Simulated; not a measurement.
# CoF(CO)4 (C4CoFO4): trial inputs and their diagnosis

3 inputs were typed for CoF(CO)4 (C4CoFO4). Each is run as it stands; the log then has to tell whether the result can be used.

Computed with an electronic-structure code, Gaussian basis. Level: the settings change from run to run.

1 further run of the same task is left out (it didn't finish).

### Step 1. The molecule

The geometry comes from an earlier relaxation with r2SCAN-D4/def2-SVP; it is a stationary point, not always the lowest conformer.

10 atoms, charge 0, spin multiplicity 1.

Atoms are counted from 1 here; the program's logs count them from 0.

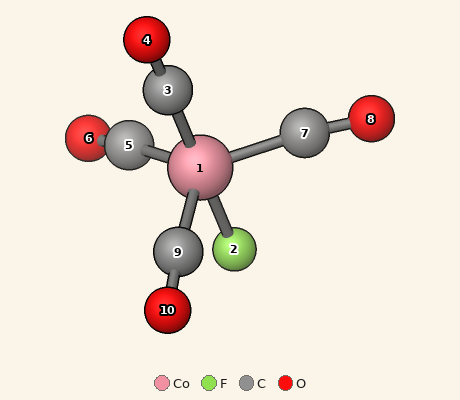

The structure; cobalt pink, fluorine green, carbon grey, oxygen red; atoms are numbered from 1 in the order of the file.

Geometry (Å):

```
Co    0.00007    0.00010    0.07120
F     0.00252   -0.00032    1.93106
C    -0.00226    0.00059   -1.68709
O    -0.00375    0.00098   -2.83202
C     1.81002    0.00108    0.27583
O     2.91674    0.00147    0.55637
C    -0.90580    1.56656    0.28007
O    -1.45941    2.52405    0.56337
C    -0.90310   -1.56797    0.27922
O    -1.45505   -2.52658    0.56199
```

### Step 2. Input 1

File in.yaml:

```yaml
crystal:
  periodic: [false, false, false]
  atoms:
    - {symbol: Co, position_ang: [0.000070, 0.000100, 0.071203]}
    - {symbol: F, position_ang: [0.002522, -0.000319, 1.931059]}
    - {symbol: C, position_ang: [-0.002264, 0.000593, -1.687091]}
    - {symbol: O, position_ang: [-0.003747, 0.000981, -2.832020]}
    - {symbol: C, position_ang: [1.810022, 0.001082, 0.275828]}
    - {symbol: O, position_ang: [2.916741, 0.001474, 0.556371]}
    - {symbol: C, position_ang: [-0.905796, 1.566560, 0.280069]}
    - {symbol: O, position_ang: [-1.459406, 2.524053, 0.563372]}
    - {symbol: C, position_ang: [-0.903096, -1.567965, 0.279223]}
    - {symbol: O, position_ang: [-1.455046, -2.526578, 0.561986]}
basis:
  gaussian: {orbitals: ANO-RCC-VTZP}
magnetization: {spin_polarized: true, initial_magnetization: 2}
hamiltonian: {xc: {name: HF}}
scf: {lower_state_search: light}
```

Command:

```
dft run in.yaml --threads 4 --pin off --events-out ev --progress --plain --max-ram 4787MiB
```

The program printed:

```text
Functional definition: HF
  name "HF"
  cite "Fock, Z. Phys. 61, 126 (1930) doi:10.1007/BF01340294"
  parent pbe
  exchange = exact_x
  correlation = 0
3376 factors; their error is unknown
mean field evaluation 1: about -52843.5249 eV, gradient 7.3e1 eV
mean field evaluation 2: about -52775.0957 eV, gradient 2.0e2 eV
mean field evaluation 4: about -52862.2635 eV, gradient 1.3e1 eV
mean field evaluation 8: about -52863.5356 eV, gradient 1.1e0 eV
mean field evaluation 16: about -52863.6297 eV, gradient 1.7e-1 eV
mean field evaluation 32: about -52864.6238 eV, gradient 2.7e-2 eV
mean field evaluation 64: about -52864.6717 eV, gradient 1.6e-4 eV
Error: SIGTERM received: run cancelled behind 66 evaluations of the mean field
```

Run time: 4.1 min. Hardware: 4 threads of Arm Neoverse V2, shared host.

**Diagnosis.** The job was cancelled at its limit on wall time, after 66 evaluations of the mean field. It gives no final result. The size of the job: 10 atoms, 329 basis functions. Fix: allow more time or more cores. The input also asks for charge 0 and multiplicity 3, not those of the species named; set them back first.

### Step 3. Input 2

File in.yaml:

```yaml
crystal:
  periodic: [false, false, false]
  atoms:
    - {symbol: Co, position_ang: [0.000070, 0.000100, 0.071203]}
    - {symbol: F, position_ang: [0.002522, -0.000319, 1.931059]}
    - {symbol: C, position_ang: [-0.002264, 0.000593, -1.687091]}
    - {symbol: O, position_ang: [-0.003747, 0.000981, -2.832020]}
    - {symbol: C, position_ang: [1.810022, 0.001082, 0.275828]}
    - {symbol: O, position_ang: [2.916741, 0.001474, 0.556371]}
    - {symbol: C, position_ang: [-0.905796, 1.566560, 0.280069]}
    - {symbol: O, position_ang: [-1.459406, 2.524053, 0.563372]}
    - {symbol: C, position_ang: [-0.903096, -1.567965, 0.279223]}
    - {symbol: O, position_ang: [-1.455046, -2.526578, 0.561986]}
basis:
  gaussian: {orbitals: def2-TZVP, fitting: {mean_field: cc-pVTZ-jkfit}}
total_charge: 1
magnetization: {spin_polarized: true, initial_magnetization: 1}
hamiltonian: {xc: {name: r2SCANh}}
scf: {lower_state_search: off}
output: {forces: true}
```

The command is unchanged.

The program printed:

```text
Functional definition: r2SCANh
  name "r2SCANh"
  cite "Bursch, Neugebauer, Ehlert & Grimme, J. Chem. Phys. 156, 134105 (2022) doi:10.1063/5.0086040"
  cite "Furness, Kaplan, Ning, Perdew & Sun, J. Phys. Chem. Lett. 11, 8208 (2020) doi:10.1021/acs.jpclett.0c02405"
  cite "Furness, Kaplan, Ning, Perdew & Sun, J. Phys. Chem. Lett. 11, 9248 (2020) doi:10.1021/acs.jpclett.0c03077"
  parent r2scan
  parameter a = 0.1
  parameter k0 = 0.174
  parameter k1 = 0.065
  parameter a1 = 4.9479
  exchange = (1 - a)*r2scan_x(k0 = k0, k1 = k1, a1 = a1) + a*exact_x
  correlation = r2scan_c
these checks for a lower state are left out or cut short: stability, starts, cluster_reference, orbital_swaps, neighbouring_geometries, increment
Error: <dir> the basis set cc-pVTZ-JKFIT has no functions for Co
```

Wall time 0.25 s (4 threads of Arm Neoverse V2, shared host).

**Diagnosis.** Refused before any calculation. The fitting set named has no entry for an element of this molecule. Cure: leave the fitting key out, or name a set that covers all elements and suits the basis. The input also asks for charge 1 and multiplicity 2, not those of the species named; set them back first.

### Step 4. Input 3

File in.yaml:

```yaml
crystal:
  periodic: [false, false, false]
  atoms:
    - {symbol: Co, position_ang: [0.000070, 0.000100, 0.071203]}
    - {symbol: F, position_ang: [0.002522, -0.000319, 1.931059]}
    - {symbol: C, position_ang: [-0.002264, 0.000593, -1.687091]}
    - {symbol: O, position_ang: [-0.003747, 0.000981, -2.832020]}
    - {symbol: C, position_ang: [1.810022, 0.001082, 0.275828]}
    - {symbol: O, position_ang: [2.916741, 0.001474, 0.556371]}
    - {symbol: C, position_ang: [-0.905796, 1.566560, 0.280069]}
    - {symbol: O, position_ang: [-1.459406, 2.524053, 0.563372]}
    - {symbol: C, position_ang: [-0.903096, -1.567965, 0.279223]}
    - {symbol: O, position_ang: [-1.455046, -2.526578, 0.561986]}
basis:
  gaussian: {orbitals: def2-TZVPP, point_charges: [{charge: 0.50, position_ang: [7.866, 0.808, -0.102]}]}
hamiltonian: {xc: {name: M06-2X}, dispersion: d3bj, pseudopotentials: {relativity: none}}
scf: {omitted_lower_state_checks: [starts]}
```

Same command.

The program printed:

```text
Error: YAML parse error: error: line 16 column 19: hamiltonian.xc: no functional is named "M06-2X"; the names, which are not case-sensitive, are SVWN5, SPW92, PBE, PBE0, PBEsol, revPBE, revPBE0, RPBE, rPW86-PBE, HSE06, wPBEh, LC-wPBE, HISS, HF, BLYP, B3LYP, B3LYP5, BHLYP, CAM-B3LYP, r2SCAN, r2SCANh, r2SCAN0, r2SCAN50, B97, wB97, wB97X, wB97X-V, B97M-V, wB97M-V, B2PLYP, B2GP-PLYP, PBE0-DH, PBE-QIDH
  --> <input>:16:19
   |
14 | basis:
15 |   gaussian: {orbitals: def2-TZVPP, point_charges: [{charge: 0.50, position_ang: [7.…
16 | hamiltonian: {xc: {name: M06-2X}, dispersion: d3bj, pseudopotentials: {relativity: …
   |                   ^ hamiltonian.xc: no functional is named "M06-2X"; the names, which are not case-sensitive, are SVWN5, SPW92, PBE, PBE0, PBEsol, revPBE, revPBE0, RPBE, rPW86-PBE, HSE06, wPBEh, LC-wPBE, HISS, HF, BLYP, B3LYP, B3LYP5, BHLYP, CAM-B3LYP, r2SCAN, r2SCANh, r2SCAN0, r2SCAN50, B97, wB97, wB97X, wB97X-V, B97M-V, wB97M-V, B2PLYP, B2GP-PLYP, PBE0-DH, PBE-QIDH
17 | scf: {omitted_lower_state_checks: [starts]}
   |
```

Wall time 0.05 s (4 threads of Arm Neoverse V2, shared host).

Diagnosis: The program refused the input. The method's name isn't one that the program takes here. Fix: name a functional that the program knows, and remove the point charge.

### Step 5. How the tries ended

| input | level | ended | cause | time |
| --- | --- | --- | --- | --- |
| 1 | HF/ANO-RCC-VTZP | timeout | the time limit | 4.1 min |
| 2 | r2SCANh/def2-TZVP | refused | the fitting set named has no entry for an element of this molecule | 0.25 s |
| 3 | M06-2X/def2-TZVPP | refused | the method's name isn't one that the program takes here | 0.05 s |

In words: 1 timeout, 2 refused. A refusal costs next to no computing time.
